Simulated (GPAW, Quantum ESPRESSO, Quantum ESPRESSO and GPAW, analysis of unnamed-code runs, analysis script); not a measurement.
## V_Mg in MgH2 (P4_2/mnm): one cell, two programs (Quantum ESPRESSO and GPAW)

How far apart do two plane-wave programs put the levels and formation energies of V_Mg in MgH2 (P4_2/mnm)? Both take a cell of 72 host atoms with 1 Mg taken out.

Program: Quantum ESPRESSO and GPAW. Level of theory: two programs on one cell. Results are calculated unless marked as measured.

### Step 1. The structure

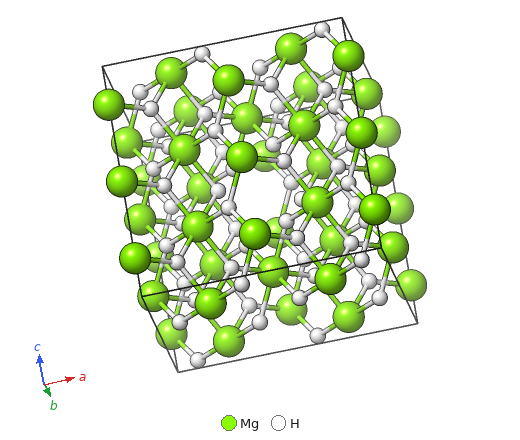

Start, viewed from a free direction; magnesium green, hydrogen white. Some periodic images of atoms are drawn too.

The cell holds 71 atoms: 23 Mg and 48 H. Its edges and angles: a = 8.950 Å, b = 8.950 Å, c = 9.023 Å, α = 90.0°, β = 90.0°, γ = 90.0°. It derives from MgH2 (space group P4_2/mnm). Nearest the centre at fractional (0.500, 0.500, 0.667): H15 at 1.93 Å, H70 at 1.93 Å, H48 at 1.95 Å, H28 at 1.95 Å, H54 at 1.95 Å, H34 at 1.95 Å, Mg62 at 3.01 Å, Mg56 at 3.01 Å.

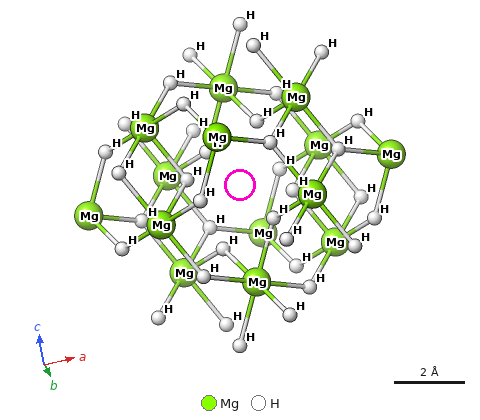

The atoms within 5 Å of the centre. A ring marks the centre wherever it is empty.

Structure file:

```xyz
71
Lattice="8.9503 0.0000 0.0000 0.0000 8.9503 0.0000 0.0000 0.0000 9.0228" Properties=species:S:1:pos:R:3 pbc="T T T"
Mg    2.2376    2.2376    1.5038
Mg    0.0000    0.0000    0.0000
H     3.1127    3.1127    0.0000
H     3.6000    0.8752    1.5038
H     1.3624    1.3624    0.0000
H     0.8752    3.6000    1.5038
Mg    2.2376    2.2376    4.5114
Mg    0.0000    0.0000    3.0076
H     3.1127    3.1127    3.0076
H     3.6000    0.8752    4.5114
H     1.3624    1.3624    3.0076
H     0.8752    3.6000    4.5114
Mg    2.2376    2.2376    7.5190
Mg    0.0000    0.0000    6.0152
H     3.1127    3.1127    6.0152
H     3.6000    0.8752    7.5190
H     1.3624    1.3624    6.0152
H     0.8752    3.6000    7.5190
Mg    2.2376    6.7128    1.5038
Mg    0.0000    4.4752    0.0000
H     3.1127    7.5879    0.0000
H     3.6000    5.3503    1.5038
H     1.3624    5.8376    0.0000
H     0.8752    8.0752    1.5038
Mg    2.2376    6.7128    4.5114
Mg    0.0000    4.4752    3.0076
H     3.1127    7.5879    3.0076
H     3.6000    5.3503    4.5114
H     1.3624    5.8376    3.0076
H     0.8752    8.0752    4.5114
Mg    2.2376    6.7128    7.5190
Mg    0.0000    4.4752    6.0152
H     3.1127    7.5879    6.0152
H     3.6000    5.3503    7.5190
H     1.3624    5.8376    6.0152
H     0.8752    8.0752    7.5190
Mg    6.7128    2.2376    1.5038
Mg    4.4752    0.0000    0.0000
H     7.5879    3.1127    0.0000
H     8.0752    0.8752    1.5038
H     5.8376    1.3624    0.0000
H     5.3503    3.6000    1.5038
Mg    6.7128    2.2376    4.5114
Mg    4.4752    0.0000    3.0076
H     7.5879    3.1127    3.0076
H     8.0752    0.8752    4.5114
H     5.8376    1.3624    3.0076
H     5.3503    3.6000    4.5114
Mg    6.7128    2.2376    7.5190
Mg    4.4752    0.0000    6.0152
H     7.5879    3.1127    6.0152
H     8.0752    0.8752    7.5190
H     5.8376    1.3624    6.0152
H     5.3503    3.6000    7.5190
Mg    6.7128    6.7128    1.5038
Mg    4.4752    4.4752    0.0000
H     7.5879    7.5879    0.0000
H     8.0752    5.3503    1.5038
H     5.8376    5.8376    0.0000
H     5.3503    8.0752    1.5038
Mg    6.7128    6.7128    4.5114
Mg    4.4752    4.4752    3.0076
H     7.5879    7.5879    3.0076
H     8.0752    5.3503    4.5114
H     5.8376    5.8376    3.0076
H     5.3503    8.0752    4.5114
Mg    6.7128    6.7128    7.5190
H     7.5879    7.5879    6.0152
H     8.0752    5.3503    7.5190
H     5.8376    5.8376    6.0152
H     5.3503    8.0752    7.5190
```

Known beforehand: the electronic dielectric constant, (4.17, 4.17, 4.22) along x, y and z, and the static one, (12.03, 12.03, 8.56) along x, y and z, from a response run on this crystal (DFPT, PBEsol, ph.x of Quantum ESPRESSO) at that run's own cell.

The cell's shortest repeat is 9.0 Å.

### Step 2. Quantum ESPRESSO: the charge states

Each charge needs its own total energy at its own relaxed structure. The first state starts from small random displacements of the atoms near the defect, and the others from the structure of a charge already relaxed. A uniform background keeps charged cells neutral.

Method: Quantum ESPRESSO plane-wave DFT, PBEsol, GBRV 1.5 PBEsol potentials. One state in full; the table below says how the others differ.

Contents of pw.in:

```
&CONTROL
  calculation = 'relax'
  prefix = 'pwscf'
  outdir = './tmp'
  pseudo_dir = './pseudo'
  tprnfor = .true.
  disk_io = 'low'
  nstep = 70
  forc_conv_thr = 0.00097
  etot_conv_thr = 0.0001
/
&SYSTEM
  ibrav = 0
  nat = 71
  ntyp = 2
  ecutwfc = 40
  ecutrho = 324
  nbnd = 144
  occupations = 'fixed'
  tot_charge = -2
  nosym = .true.
/
&ELECTRONS
  conv_thr = 7d-08
  electron_maxstep = 100
  mixing_beta = 0.5
/
&IONS
  ion_dynamics = 'bfgs'
/
ATOMIC_SPECIES
Mg    24.3050 mg_pbesol_v1.4.uspp.F.UPF
H      1.0080 h_pbesol_v1.4.uspp.F.UPF
CELL_PARAMETERS angstrom
   8.9503421992    0.0000000000    0.0000000000
   0.0000000000    8.9503421992    0.0000000000
   0.0000000000    0.0000000000    9.0228203409
ATOMIC_POSITIONS crystal
Mg     0.2500000000    0.2500000000    0.1666666667
Mg     0.0000000000    0.0000000000    0.0000000000
[... 12 atom lines left out ...]
H      0.3456466551    0.3426177552    0.6667909369
[... 12 atom lines left out ...]
H      0.4049186378    0.6004803556    0.5040456039
[... 4 atom lines left out ...]
H      0.3477622114    0.8525191584    0.6695996890
H      0.4047158891    0.5941095767    0.8366991467
H      0.1510541266    0.6561378114    0.6628890897
[... 12 atom lines left out ...]
H      0.5988456084    0.4076770704    0.4994591257
[... 2 atom lines left out ...]
H      0.8526879171    0.3494902562    0.6686966255
[... 1 atom line left out ...]
H      0.6486616939    0.1500555636    0.6629743331
H      0.5959204254    0.4069760701    0.8310851189
[... 1 atom line left out ...]
Mg     0.5033527756    0.4958654459    0.0016810796
[... 5 atom lines left out ...]
Mg     0.4974677884    0.5011041857    0.3381498735
[... 7 atom lines left out ...]
H      0.6550204153    0.6521591166    0.6714615327
H      0.5977794516    0.9022205484    0.8333333333
K_POINTS crystal
1
0.25 0.25 0.25 1.0
```

Contents of pp_potential.in:

```
&INPUTPP
  prefix = 'pwscf'
  outdir = './tmp'
  filplot = 'potential.dat'
  plot_num = 11
/
&PLOT
  nfile = 1
  filepp(1) = 'potential.dat'
  iflag = 3
  output_format = 6
  fileout = 'potential.cube'
/
```

On the command line:

```sh
> OMP_NUM_THREADS=1 mpirun -n 4 pw.x -in pw.in > pw.out
> OMP_NUM_THREADS=1 mpirun -n 4 pp.x -in pp_potential.in > pp_potential.out
```

The program printed:

```text
[shortened: banners, details of potentials and solvers, and blank lines are left out]
     bravais-lattice index     =            0
     lattice parameter (alat)  =      16.9137  a.u.
     unit-cell volume          =    4877.7349 (a.u.)^3
     number of atoms/cell      =           71
     number of atomic types    =            2
     number of electrons       =       280.00
     number of Kohn-Sham states=          144
     kinetic-energy cutoff     =      40.0000  Ry
     charge density cutoff     =     324.0000  Ry
     scf convergence threshold =      7.0E-08
     mixing beta               =       0.5000
     number of iterations used =            8  plain     mixing
     energy convergence thresh.=      1.0E-04
     force convergence thresh. =      9.7E-04
     Exchange-correlation= SLA  PW   PSX  PSC
                           (   1   4  10   8   0   0   0)
     nstep                     =           70
     crystal axes: (cart. coord. in units of alat)
               a(1) = (   1.000000   0.000000   0.000000 )
[...]
new trust radius        =       0.0472397528 bohr
[...]
ATOMIC_POSITIONS (crystal)
Mg               0.2504170071        0.2504746488        0.1667026866
[...]
Self-consistent Calculation
[...]
k = 0.2500 0.2500 0.2480 ( 20853 PWs)   bands (ev):
   -72.0012 -72.0007 -71.9745 -71.9740 -71.9727 -71.9726 -71.9441 -71.9418
[...]
highest occupied, lowest unoccupied level (ev):     1.8052    5.2596
!    total energy              =   -2933.12504301 Ry
[...]
convergence has been achieved in   6 iterations
     Forces acting on atoms (cartesian axes, Ry/au):
     atom    1 type  1   force =     0.00040762    0.00053644   -0.00010442
[...]
Total force =     0.003785     Total SCF correction =     0.000025
[...]
bfgs converged in  22 scf cycles and  21 bfgs steps
[...]
End of BFGS Geometry Optimization
     Final energy             =   -2933.1250430080 Ry
[...]
ATOMIC_POSITIONS (crystal)
Mg               0.2486028527        0.2483747729        0.1670526668
[...]
JOB DONE.
```

Elapsed: 12 min, on 4 MPI ranks of Arm Neoverse V1, shared host; peak memory 2.5 GiB; 50 min of CPU time.

The runs, on 4 MPI ranks of Arm Neoverse V1, shared host:

```tsv
charge	moment held (μB)	k-points	occupations	outcome	force calls	largest force component (eV/Å)	time
−2	no spin	one point at (¼, ¼, ¼)	fixed	converged	22	0.015	12 min
−1	1	one point at (¼, ¼, ¼)	fixed	converged	16	0.023	22 min
+1	1	one point at (¼, ¼, ¼)	fixed	not converged	-	-	12 min
```

### Step 3. GPAW: the charge states

Each charge needs its own total energy at its own relaxed structure. GPAW starts from the structures that Quantum ESPRESSO relaxed in the same cell. A uniform background keeps charged cells neutral.

Method: GPAW plane-wave PAW DFT, PBEsol. One state in full; the table below says how the others differ.

Contents of run.py:

```python
import numpy as np
from ase.io import read, write
from ase.parallel import parprint, world
from gpaw import GPAW, PW
from gpaw import setup_paths
from ase.optimize import BFGS

setup_paths.insert(0, '.')
atoms = read('POSCAR')
calc = GPAW(mode=PW(550),
            xc='PBEsol',
            kpts=[[0.25, 0.25, 0.25]],
            charge=-2,
            occupations={'name': 'fermi-dirac', 'width': 0.001},
            nbands=148,
            convergence={'density': 1e-05, 'forces': 0.001},
            maxiter=150,
            symmetry='off',
            txt='gpaw.txt')
atoms.calc = calc
opt = BFGS(atoms, trajectory='relax.traj', logfile='-')
done = opt.run(fmax=0.025, steps=80)
parprint('Converged:', done)
energy = atoms.get_potential_energy()
forces = atoms.get_forces()
parprint(f'Energy: {energy:.6f} eV, largest force {np.linalg.norm(forces, axis=1).max():.4f} eV/A')
calc.write('gs.gpw')
write('final.xyz', atoms)
for s in range(calc.get_number_of_spins()):
    parprint('Levels (eV), spin', s, calc.get_eigenvalues(kpt=0, spin=s)[-16:].round(3))
field = calc.get_electrostatic_potential()
if world.rank == 0:
    np.save('potential.npy', field)
field = calc.get_pseudo_density()
if world.rank == 0:
    np.save('density.npy', field)
```

Contents of POSCAR:

```
Mg H  Mg H  Mg H  Mg H  Mg H  Mg H  Mg H  Mg H  Mg H  Mg H  Mg H  Mg H 
 1.0000000000000000
     8.9503421992376939    0.0000000000000000    0.0000000000000000
     0.0000000000000000    8.9503421992376921    0.0000000000000000
     0.0000000000000000    0.0000000000000000    9.0228203409527019
 Mg  H   Mg  H   Mg  H   Mg  H   Mg  H   Mg  H   Mg  H   Mg  H   Mg  H   Mg  H   Mg  H   Mg  H  
   2   4   2   4   2   4   2   4   2   4   2   4   2   4   2   4   2   4   2   4   2   4   1   4
Direct
  0.2486028526987931  0.2483747728728709  0.1670526667786107
  0.0001041465052125  0.0001046519319554 -0.0006327797271197
[... 4 atom lines left out ...]
  0.2567983443252544  0.2568625612811474  0.5044492804140830
[... 5 atom lines left out ...]
  0.2576093205945447  0.2574474739013838  0.8297051030521336
[... 1 atom line left out ...]
  0.3466007248692869  0.3462283989091524  0.6667750318861667
[... 12 atom lines left out ...]
  0.3961427845636298  0.6060229637716261  0.4827020527815969
[... 5 atom lines left out ...]
  0.3949325093159604  0.6048428252845269  0.8509171564338596
[... 13 atom lines left out ...]
  0.6060815422185218  0.3959389657985719  0.4827962587316733
[... 5 atom lines left out ...]
  0.6045568853912239  0.3946263944865703  0.8514223515977912
[... 1 atom line left out ...]
  0.4999429191845128  0.5003660961696316 -0.0088241231623953
[... 4 atom lines left out ...]
  0.7423928938117643  0.7424164222802976  0.5041606925077992
  0.5002883160986464  0.4999220425817464  0.3426601976170813
[... 4 atom lines left out ...]
  0.7427542293047261  0.7428232387280800  0.8295208595198772
[... 2 atom lines left out ...]
  0.6538264297809480  0.6533330632834565  0.6667857529780679
  0.5976736186267276  0.9038853770590505  0.8349415909757694
```

On the command line:

```sh
> gpaw-setup -f PBEsol H Mg
> OMP_NUM_THREADS=1 mpirun -n 4 gpaw python run.py > stdout
```

The program printed:

```text
[shortened: banners, details of potentials and solvers, and blank lines are left out]
Input parameters:
  mode=PW(ecut=550.0),
  charge=-2,
  convergence={'density': 1e-05, 'forces': 0.001},
  kpts=KPoints(kpts=array([[0.25, 0.25, 0.25]])),
  maxiter=150,
  nbands=148,
  occupations=Occupations(name='fermi-dirac', width=0.001),
  symmetry=Symmetry(point_group=False, time_reversal=False),
  xc=XC(name='PBEsol')
     /|                 H   |
    / | H          H        |
   /  |   Mg   Mg    Mg     |
  /  H|      H          H   |
 Mg  H| H       H  H        |
 |  Mg| MgH        MgH      |
 |    |   Hg     Mg  Hg     |
 |   H|      H  H       H   |
 |    |HMg  Mg  H  Mg  Mg   |
 |  Mg| H Hg   Mg  H Hg     |
 |    .---H--H---Mg---H-H---.
 |   H       H  H      Mg  /
 |  Mg HMg         Mg     /
 | /      H          HH  /
 |/             H       /
Atoms  # Å, Bohr magnetons
|    | symbol |         x |         y |         z |    initial magnetic moments |
[...]
|iter:   1| | -224.400911 | +0.36 |       |      |
|iter:   2| | -222.874039 | -1.09 | -0.95 |      |
|iter:   3| | -211.663204 | -0.14 | -0.98 |      |
|iter:   4| | -211.496495 | -1.18 | -1.66 |      |
[...]
|iter:  10| | -211.523372c| -6.33 | -5.11c|      |
|iter:  11| | -211.523372c| -7.00 | -5.46c|      |
|iter:  12| | -211.523372c| -7.45c| -5.99c|      |
|iter:  13| | -211.523372c| -7.74c| -6.41c|-4.63c|
Converged in 13 steps
[...]
Energy contributions relative to reference atoms: (reference = -125654.494437)
Energy contributions:
  Kinetic:         166.838109
  Coulomb:        -135.922270
  Zero:             -1.107241
  External:          0.000000
  Xc:             -241.331970
  Entropy:          -0.000000
[...]
Free energy:    -211.523372
  Extrapolated:   -211.523372
[...]
Fermi level: 1.631
[...]
| band index |      eig [eV] | occ [0-2] |
|          0 |       -73.535 |     2.000 |
[...]
Gap: 3.453 eV
[...]
Forces  # eV/Ang
|        x |        y |        z |
|  0.00943 |  0.01274 | -0.00285 |  # Mg   0
[key lines of the parts left out:]
dipole moment: (-34.588562, -34.607249, -26.796662)  # |e|*Ang
```

The runs, on 4 MPI ranks of Arm Neoverse V1, shared host:

```tsv
charge	moment held (μB)	k-points	occupations	outcome	force calls	largest force component (eV/Å)
−2	no spin	one point at (¼, ¼, ¼)	0.001 eV wide	converged	1	0.017
−1	1	one point at (¼, ¼, ¼)	0.001 eV wide	converged	3	0.014
+1	1	one point at (¼, ¼, ¼)	0.001 eV wide	not converged	-	-
```

### Step 4. Corrections

A charged cell interacts with its periodic copies and the background. The energy of a point charge, screened by the host's static dielectric constant, removes the leading part. The potential at far atoms (Gaussian weight of 0.7 Å), less the host's and less the model's, gives a shift, which enters times the charge. Each program has its own host run, band edges and elemental references.

Quantum ESPRESSO, by state, in eV:

```tsv
charge	moment (μB)	energy over the host, electrons at the valence top	point-charge term	shift at far sites	its spread	correction
−2	0	1708.76	0.838	-0.190	0.124	1.218
−1	1	1708.71	0.210	-0.230	0.125	0.440
```

GPAW, by state, in eV:

```tsv
charge	moment (μB)	energy over the host, electrons at the valence top	point-charge term	shift at far sites	its spread	correction
−2	0	8.414	0.838	-0.135	0.121	1.108
−1	1	8.298	0.210	-0.169	0.119	0.379
```

### Step 5. Side by side

Gap and levels in eV, each from its own valence top; in brackets without the correction:

```tsv
program	gap	(−1/−2)
Quantum ESPRESSO	3.521	0.828 (0.050)
GPAW	3.523	0.846 (0.116)
```

Formation energies in eV, Fermi level at the valence top, the exchanged atoms taken from or given to their elements:

```tsv
charge	Quantum ESPRESSO	GPAW	difference
−1	6.852	6.842	-0.010
−2	7.680	7.688	0.008
```

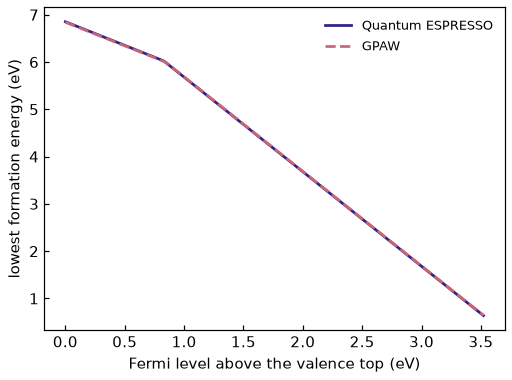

Lowest formation energy against the Fermi level, by program.

### Step 6. Results

```json
{"difference in the gap": "0.002 eV", "largest difference in a level": "0.018 eV", "largest difference in a formation energy": "0.010 eV"}
```

**Reading.** The corrected levels differ by at most 0.018 eV, the gaps by 0.002 eV and the formation energies by 0.010 eV. Quantum ESPRESSO gives (−1/−2) at 0.83 eV from the valence top, in doubt (see the remarks), in a gap of 3.52 eV (charges −2 to −1 were run). GPAW gives (−1/−2) at 0.85 eV from the valence top, in doubt (see the remarks), in a gap of 3.52 eV (charges −2 to −1 were run). From the first structures the second relaxations gained at most 0.001 eV. The remarks that follow take the numbers of Quantum ESPRESSO. (−1/−2) stands at 0.83 eV corrected and at 0.05 eV uncorrected; the second value is within 0.25 eV of a band edge or past it. The correction assumes a bound carrier. Runs at charge 0 and +1 gave no result, so steps to that charge are missing. The potential shift scatters over the far sites; times the charge that is up to 0.25 eV, a measure of how far the corrections hold. Under H-rich conditions the lowest formation energy of the charges run is negative for Fermi levels from 3.51 to 3.52 eV. Where the chemical potentials rest on the H2 molecule, as in the limit rich in that element, it is taken at 0 K, with no correction of the binding and no zero-point energy. Core time for the states listed: 3.1 h with Quantum ESPRESSO, the first from displaced ideal sites and the others chained to it, on shared hosts. Agreement tests the programs, not the model: both share the functional, the cell, the sampling and the correction. Limits: one k-point off the zone centre stands for the whole zone; periodic copies of the defect are only 9.0 Å apart; PBEsol makes the gap too small and tends to spread out bound carriers.

[Logs are printed without paths, hosts, clocks, repeated set-up lines and the standing remarks that a program may print on its own settings, such as how far it seeks lower states.]

[Hosts, paths, dates, database ids (printed as entryN), source tags and the programs' standing remarks are cut or masked in the printed files.]

[Where a table of states has a column of steps, it counts the stored structures, which are thinned; the runs took as many ionic steps or more.]

[For some hosts the program warned that the k-mesh of the response run may be too coarse for force constants and the static dielectric constant; such warnings are not shown here.]

[This study's Quantum ESPRESSO runs used version 7.5.]
